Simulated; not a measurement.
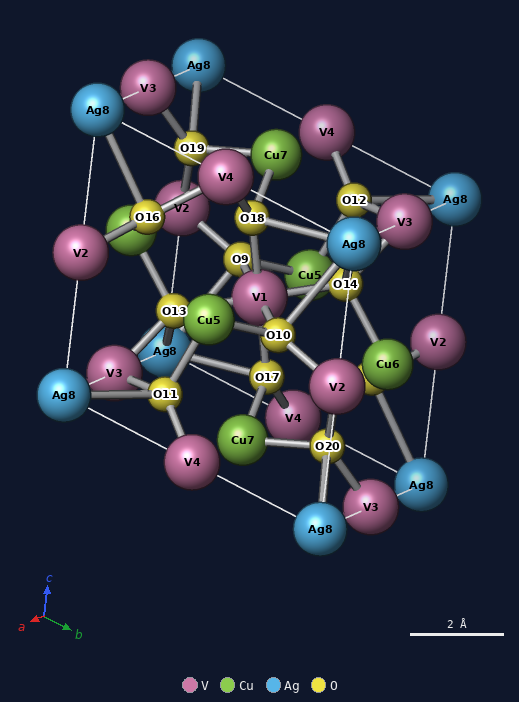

Figure 1. The structure as given in the input (ball-and-stick view of the cell of the calculation, seen slightly off an axis; atoms are numbered from 1 in the order of the input).

Run report: V4Cu3AgO12, field-gradient calculation (part 1 of 2)

- system: V4Cu3AgO12 (20 atoms in the cell)
- method: DFT, LDA, plane-wave PAW, default files, scalar-relativistic, no spin polarisation

It belongs to a series of runs on one base structure; here: functional LDA at the relaxed positions. Figures and captions count atoms from 1; the log counts them from 0 in places.

### The input
```yaml
crystal:
  lattice:
    - [-3.63952, 3.63952, 3.63952]
    - [3.63952, -3.63952, 3.63952]
    - [3.63952, 3.63952, -3.63952]
  atoms:
    - { symbol: V, position: [0.5, 0.5, 0.5] }
    - { symbol: V, position: [0.0, 0.0, 0.5] }
    - { symbol: V, position: [0.5, 0.0, 0.0] }
    - { symbol: V, position: [0.0, 0.5, 0.0] }
    - { symbol: Cu, position: [0.0, 0.5, 0.5] }
    - { symbol: Cu, position: [0.5, 0.0, 0.5] }
    - { symbol: Cu, position: [0.5, 0.5, 0.0] }
    - { symbol: Ag, position: [0.0, 0.0, 0.0] }
    - { symbol: O, position: [0.187662514, 0.3050834869, 0.4927460009] }
    - { symbol: O, position: [0.812337486, 0.6949165131, 0.5072539991] }
    - { symbol: O, position: [0.812337486, 0.3050834869, 0.1174209729] }
    - { symbol: O, position: [0.187662514, 0.6949165131, 0.8825790271] }
    - { symbol: O, position: [0.4927460009, 0.187662514, 0.3050834869] }
    - { symbol: O, position: [0.5072539991, 0.812337486, 0.6949165131] }
    - { symbol: O, position: [0.1174209729, 0.812337486, 0.3050834869] }
    - { symbol: O, position: [0.8825790271, 0.187662514, 0.6949165131] }
    - { symbol: O, position: [0.3050834869, 0.4927460009, 0.187662514] }
    - { symbol: O, position: [0.6949165131, 0.5072539991, 0.812337486] }
    - { symbol: O, position: [0.3050834869, 0.1174209729, 0.812337486] }
    - { symbol: O, position: [0.6949165131, 0.8825790271, 0.187662514] }
kpoints:
  mp_grid: { grid: [7, 7, 7] }
scf:
  occupations: { method: fermi_dirac, width: 0.05 }
hamiltonian:
  xc: lda
  pseudopotentials: { kind: paw }
output:
  forces: true
  stress: true
  populations: true
  efg:
    quadrupole_moments_barn: { V: -0.052, Cu: -0.22, O: -0.02558 }
    contact_densities: true
```

Launched with:
```bash
dft run input.yaml --threads 2 --pin off --max-ram 5120MiB --backend cpu --events-out ev --progress --plain --runs-dir out
```

### What the program printed
```
Ag: output.efg is read without spin–orbit coupling, which moves field gradients at and beside such atoms by some per cent and up to a factor of two; PAW files take it under magnetization.noncollinear and magnetization.spin_orbit
Engine: dft, aarch64-unknown-linux-gnu
Pseudopotentials: kind: paw
Pseudopotential: V, paw, valence charge 13, recommended cutoff 420 eV (normal), V.paw
Pseudopotential: Cu, paw, valence charge 19, recommended cutoff 420 eV (normal), Cu.paw
Pseudopotential: Ag, paw, valence charge 19, recommended cutoff 420 eV (normal), Ag.paw
Pseudopotential: O, paw, valence charge 6, recommended cutoff 420 eV (normal), O.paw
Functional definition: SPW92
  exchange = slater_x
  correlation = pw_c
Crystal: 20 atoms, lattice volume = 192.838 Å³
Basis set: ecut = 420 eV, 3781 PW (Γ)
Bands: 120, of which v1, the nominal top of the filled ones, is band 100 counted from 1 (99 counted from 0)
Symmetry: 24 space group operations
Space group: Im-3 (ITA 204), of the structure as read, at distance tolerance 5.8e-5 Å
k-points: 24 of 343
Non-local potential: V, projectors of the file, l = 0: 3, l = 1: 2, l = 2: 3, l = 3: 1
Non-local potential: Cu, projectors of the file, l = 0: 3, l = 1: 2, l = 2: 3, l = 3: 1
Non-local potential: Ag, projectors of the file, l = 0: 3, l = 1: 2, l = 2: 2, l = 3: 1
Non-local potential: O, projectors of the file, l = 0: 2, l = 1: 2, l = 2: 1
PAW form: soft (Blöchl's): semilocal exchange-correlation on the pseudo side does not see the compensation charge
PAW frozen core: V, regenerated for the run's functional, and the local potential with it (the file was generated under x = pbe(κ = 0.804, μ = 0.2195149727645171), c = pbe(β = 0.06672455060314922))
PAW frozen core: Cu, regenerated for the run's functional, and the local potential with it (the file was generated under x = pbe(κ = 0.804, μ = 0.2195149727645171), c = pbe(β = 0.06672455060314922))
PAW frozen core: Ag, regenerated for the run's functional, and the local potential with it (the file was generated under x = pbe(κ = 0.804, μ = 0.2195149727645171), c = pbe(β = 0.06672455060314922))
PAW frozen core: O, regenerated for the run's functional, and the local potential with it (the file was generated under x = pbe(κ = 0.804, μ = 0.2195149727645171), c = pbe(β = 0.06672455060314922))
PAW one-centre angular grid: V, 590 points (default); XC on 64 Gauss nodes
PAW one-centre angular grid: Cu, 590 points (default); XC on 64 Gauss nodes
PAW one-centre angular grid: Ag, 590 points (default); XC on 64 Gauss nodes
PAW one-centre angular grid: O, 110 points (default); XC on 64 Gauss nodes
Initial density: superposition of atomic densities (neutral atoms: chi_scale 0, normalization atom), corrected by the library's trained network
Initial wavefunctions: pseudopotential atomic-orbital guess
Functional: x = slater, c = lda
SCF iter   1: F=—  HF=-45234.219996 eV  |F-HF|=—  |Δ(HF+E_count)|=         —  Δρ=3.25e-2  dr2=1.94e0  ethr=1.77e-3  ⟨swp⟩=5.0  Hψ=9608  notcnv=0  defer=53
preconditioner: auto → Kerker (q_TF=auto, 2.745 Å⁻¹)  [metal: Δε(μ)=0.046 eV  Ē_g=8.138 eV  σ=0.050 eV  W_gap=0.22  n_scr=78 (ndim 8)  ℏωp=31.2 eV  f_vac=0.000  D(μ)=6.82/eV (n_scr^D=54)]
SCF iter   2: F=—  HF=-45233.963911 eV  |F-HF|=—  |Δ(HF+E_count)|=   2.56e-1  Δρ=1.42e-2  dr2=4.27e-1  ethr=9.68e-4  ⟨swp⟩=2.0  Hψ=3635  notcnv=0  defer=120
SCF iter   3: F=—  HF=-45233.906392 eV  |F-HF|=—  |Δ(HF+E_count)|=   5.75e-2  Δρ=6.09e-3  dr2=6.65e-2  ethr=2.14e-4  ⟨swp⟩=2.2  Hψ=4455  notcnv=0  defer=120
SCF iter   4: F=—  HF=-45233.901508 eV  |F-HF|=—  |Δ(HF+E_count)|=   4.88e-3  Δρ=1.39e-3  dr2=2.72e-3  ethr=3.32e-5  ⟨swp⟩=2.0  Hψ=2841  notcnv=0  defer=120
SCF iter   5: F=—  HF=-45233.900898 eV  |F-HF|=—  |Δ(HF+E_count)|=   6.11e-4  Δρ=3.75e-4  dr2=3.05e-4  ethr=1.36e-6  ⟨swp⟩=2.1  Hψ=3470  notcnv=0  defer=120
SCF iter   6: F=—  HF=-45233.900883 eV  |F-HF|=—  |Δ(HF+E_count)|=   1.48e-5  Δρ=9.85e-5  dr2=2.76e-5  ethr=1.52e-7  ⟨swp⟩=1.9  Hψ=3120  notcnv=0  defer=120
SCF iter   7: F=—  HF=-45233.901086 eV  |F-HF|=—  |Δ(HF+E_count)|=   2.04e-4  Δρ=3.45e-5  dr2=6.86e-6  ethr=1.38e-8  ⟨swp⟩=2.0  Hψ=4085  notcnv=0  defer=120
SCF iter   8: F=—  HF=-45233.901085 eV  |F-HF|=—  |Δ(HF+E_count)|=   1.40e-6  Δρ=2.64e-5  dr2=2.17e-6  ethr=3.43e-9  ⟨swp⟩=2.0  Hψ=4036  notcnv=0  defer=120
SCF iter   9: F=—  HF=-45233.901085 eV  |F-HF|=—  |Δ(HF+E_count)|=   3.23e-7  Δρ=6.82e-6  dr2=1.45e-7  ethr=1.08e-9  ⟨swp⟩=2.0  Hψ=3942  notcnv=0  defer=120
SCF iter  10: F=-45233.901085 eV  HF=-45233.901085 eV  |F-HF|=1.05e-8  |Δ(HF+E_count)|=   2.65e-8  Δρ=2.06e-6  dr2=1.40e-8  ethr=5.00e-11  ⟨swp⟩=7.9  Hψ=9027  notcnv=0
SCF 1 converged in 10 iterations: F = -45233.901085 eV  dr2 = 1.40e-8
  greatest PAW one-centre occupation: 1.002 electrons in one spin orbital (limit 2), on the Ag atom at site 7 (counted from 0), in its partial waves of l = 0
```

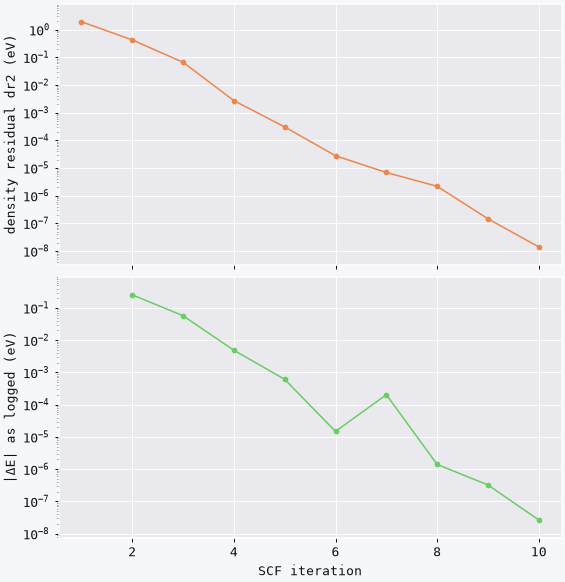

Figure 2. Convergence of the self-consistent field: density residual dr2 and size of the energy change against the SCF iteration. The residual falls at every step.

```
SCF converged after 10 iterations
Free energy (F): -45233.901085 eV
Harris-Foulkes:  -45233.901085 eV  (|F-HF|=1.05e-8)
Internal energy: -45233.844755 eV  (E = F + TS)
E sigma→0 (E₀):  -45233.872920 eV
Entropy (-TS):   -0.056330 eV (-2.817 meV/atom)
Fermi energy:    12.018231 eV
--- Per-component energies (eV) ---
  E_band       = -2288.189506
  E_kinetic    = 4840.276385
  E_local      = -23611.271649  (includes V_loc(G=0)·N_el)
  E_nonlocal   = 1698.331094
  E_hartree    = 10060.679479
  E_xc         = -1829.024201
  E_vxc        = -2347.388850  (∫ρ·V_xc dr)
  E_paw        = -14551.821782  (= ΣΔE_a)
  E_vpaw       = -2989.526460  (= ΣTr[D̂ρ^β])
  E_aug_tail   = 0.031880  (compensation charges beyond the density's cutoff)
  E_ewald      = -21845.667405
  E_core_change = 4.621445  (= ΣΔE_core)
  E_smearing   = -0.056330  (= −TS)
  E_closure    = -0.000000  (closes the sum)
  Σ components = -45233.901085   (vs F -45233.901085, Δ=0.00e0)
--- Forces (eV/Å), atoms counted from 1 ---
  atom   1  V     -0.00000000    -0.00000000    -0.00000000
  atom   2  V     -0.00000000    -0.00000000     0.00000000
  atom   3  V      0.00000000    -0.00000000     0.00000000
  atom   4  V      0.00000000    -0.00000000    -0.00000000
  atom   5  Cu     0.00000000    -0.00000000    -0.00000000
  atom   6  Cu     0.00000000    -0.00000000    -0.00000000
  atom   7  Cu     0.00000000     0.00000000    -0.00000000
  atom   8  Ag    -0.00000000     0.00000000    -0.00000000
  atom   9  O      0.04088845    -0.09063232    -0.00000000
  atom  10  O     -0.04088845     0.09063232     0.00000000
  atom  11  O      0.04088845     0.09063232     0.00000000
  atom  12  O     -0.04088845    -0.09063232     0.00000000
  atom  13  O     -0.00000000     0.04088845    -0.09063232
  atom  14  O     -0.00000000    -0.04088845     0.09063232
  atom  15  O     -0.00000000     0.04088845     0.09063232
  atom  16  O      0.00000000    -0.04088845    -0.09063232
  atom  17  O     -0.09063232    -0.00000000     0.04088845
  atom  18  O      0.09063232     0.00000000    -0.04088845
  atom  19  O      0.09063232    -0.00000000     0.04088845
  atom  20  O     -0.09063232    -0.00000000    -0.04088845
  max |Σ_I F_I| component: 3.35e-17 eV/Å
--- Stress (GPa, compression-positive) ---
      -13.177241      -0.000000       0.000000
       -0.000000     -13.177241      -0.000000
       -0.000000       0.000000     -13.177241
  P = ⅓ Tr σ = -13.1772 GPa (-131.772 kbar)
```

The run behind this (20 atoms in its input) took 37 s (wall time) on 2 threads of Arm Neoverse V1, with a peak memory of 0.88 GiB. The host was shared with other jobs. The program was a development build.
